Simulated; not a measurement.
System: BiTeBr, space group P3m1 (No. 156).

Starting cell:
```yaml
crystal:
  lattice:
    - [4.30963, 0.00000, 0.00000]
    - [-2.15481, 3.73224, 0.00000]
    - [0.00000, 0.00000, 6.80777]
  atoms:
    - { symbol: Bi, position: [0.00000, 0.00000, 0.00615] }
    - { symbol: Te, position: [0.33333, 0.66667, 0.26093] }
    - { symbol: Br, position: [0.66667, 0.33333, 0.73292] }
```

Computed with an electronic-structure code: all-electron LAPW DFT, no spin polarisation; energies at scaled volumes of the given cell, shape and fractions fixed, counted from the fit's minimum, third-order Birch-Murnaghan fit. Level: PBE.

| setting | value |
| --- | --- |
| k mesh | 7×7×4 |
| occupations | Fermi–Dirac |
| smearing width | 0.05 eV |
| potentials | all electron LAPW, scalar relativistic |
| program settings | basis error eV/atom 0.001 |

Predict the energy and pressure against volume. The volume takes the values 34.31, 35.04, 35.77, 36.50, 37.23, 37.96, 38.69 Å³/atom.

A third-order Birch–Murnaghan fit gives V0 = 37.38 Å³/atom, B0 = 37.7 GPa and B′ = 4.5. The energy is 34.77 meV/atom at volume 34.31 Å³/atom and 5.07 meV/atom at 38.69 Å³/atom; the lowest computed point is at volume 37.23 Å³/atom (0.07 meV/atom), in a single well. The pressure falls from 3.93 GPa at volume 34.31 Å³/atom to −1.20 GPa at 38.69 Å³/atom, and changes sign near 37.38 Å³/atom.

```csv
volume (Å³/atom),energy (meV/atom),pressure (GPa)
34.31,34.77,3.93
35.04,19.44,2.83
35.77,8.85,1.84
36.50,2.55,0.95
37.23,0.07,0.15
37.96,1.03,-0.56
38.69,5.07,-1.20
```

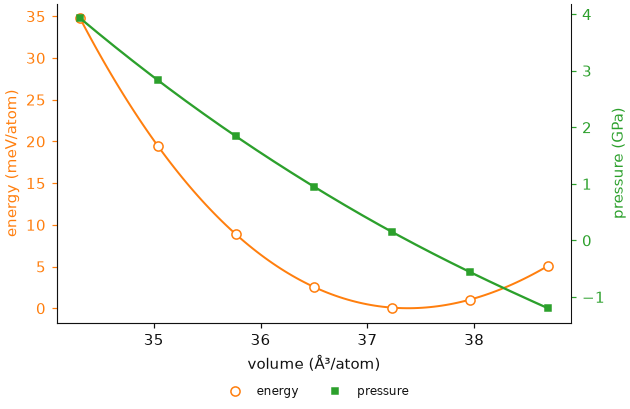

Caveats: spin-orbit coupling left out, heavy elements; shape and atomic fractions are frozen while scaling, which makes layered, chain and framework solids too stiff.

Time and hardware: the PBE equation of state behind this (3 atoms in its input) needed 3.3 min of wall time on 2 threads of Intel Xeon Platinum 8259CL (Skylake/Cascade Lake). The host was shared, and the program was a development build.
